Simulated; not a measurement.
# Sc (Fm-3m, 1 atom in the cell): heat capacity C_V against temperature, fitted and tested on a withheld row

This is not the structure that Sc takes at ambient pressure and room temperature (hexagonal, No. 194); it is a model or a phase of other conditions.

System: Sc (Fm-3m, 1 atom in the cell), 1 Sc in the cell. Cell as run: a = 3.217, b = 3.217, c = 3.217 Å, angles 60.0, 60.0, 60.0°, 1 atoms. From the study “Sc (Fm-3m, 1 atom in the cell): from the cell to its phonons”.

Method: DFT PBEsol, scalar-relativistic, plane waves, PAW. Settings shared by all rows: cutoff 420 eV, 16×16×16 k-mesh, 4×4×4 q-mesh, Methfessel-Paxton occupations, smearing width 0.15 eV. These are harmonic frequencies at zero temperature: anharmonic shifts, linewidths and thermal expansion are left out.

Harmonic thermodynamic functions per atom, from the density of states. Interpolated from a 4×4×4 q mesh.

The table, with one value held back:

```
temperature (K)  heat capacity C_V (J/mol-atom/K)
              0                              0.00
             50                              7.23
            100                             16.96
            200                             22.50
            300                                 ?
            400                             24.30
            500                             24.52
            600                             24.65
            700                             24.73
            800                             24.78
            900                             24.81
           1000                             24.84
```

**Question.** Choose a law, fit it, and give the withheld heat capacity C_V (temperature = 300 K).

**Law.** At high temperature the harmonic heat capacity approaches 3R as C_V = 3R (1 − Θ²/20T² + b/T⁴), a parabola in 1/T², with Θ the second-moment Debye temperature. Only rows above 0.85 × 3R are used. In symbols, C_V = c0 + c1 w + c2 w², w = 10⁴/T², with heat capacity C_V in J/mol-atom/K.

**Fit.** Least squares on 8 rows gives c0 = 24.942, c1 = -10.5252 and c2 = 3.0307.

```
temperature (K)         w  computed     fit  computed − fit
            200      0.25     22.50  22.500           0.000
            400    0.0625     24.30  24.296           0.004
            500      0.04     24.52  24.526          -0.006
            600  0.027778     24.65  24.652          -0.002
            700  0.020408     24.73  24.728           0.002
            800  0.015625     24.78  24.778           0.002
            900  0.012346     24.81  24.813          -0.003
           1000      0.01     24.84  24.837           0.003
```

The intercept, 24.94, stands against 3R = 24.94 J/(mol K). From the linear term, Θ = √(−20 × 10⁴ c1 / c0) = 291 K.

**Prediction.** At temperature = 300 K, w = 0.11111, so the law predicts 23.810 J/mol-atom/K. The computed value is 23.81 J/mol-atom/K, within one unit of its last digit of the prediction. The row lies between fitted rows, so this is an interpolation. The miss is of the size of the rounding of the printed values.

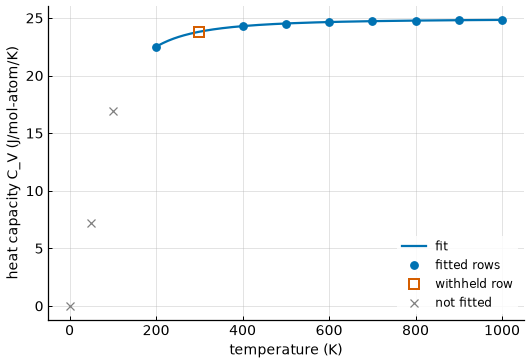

The rows, the fitted law and the withheld row.

The run (DFPT phonons, PBEsol, Sc, 1 atom, k-mesh 16×16×16, cutoff 420 eV, q-mesh 4×4×4) took 79 s on 4 threads of Arm Neoverse V2, shared host.

[Logs are printed without paths, hosts, clocks, repeated set-up lines and the standing remarks that a program may print on its own settings, such as how far it seeks lower states.]

[Hosts, paths, dates, database ids (printed as entryN), source tags and the programs' standing remarks are cut or masked in the printed files.]
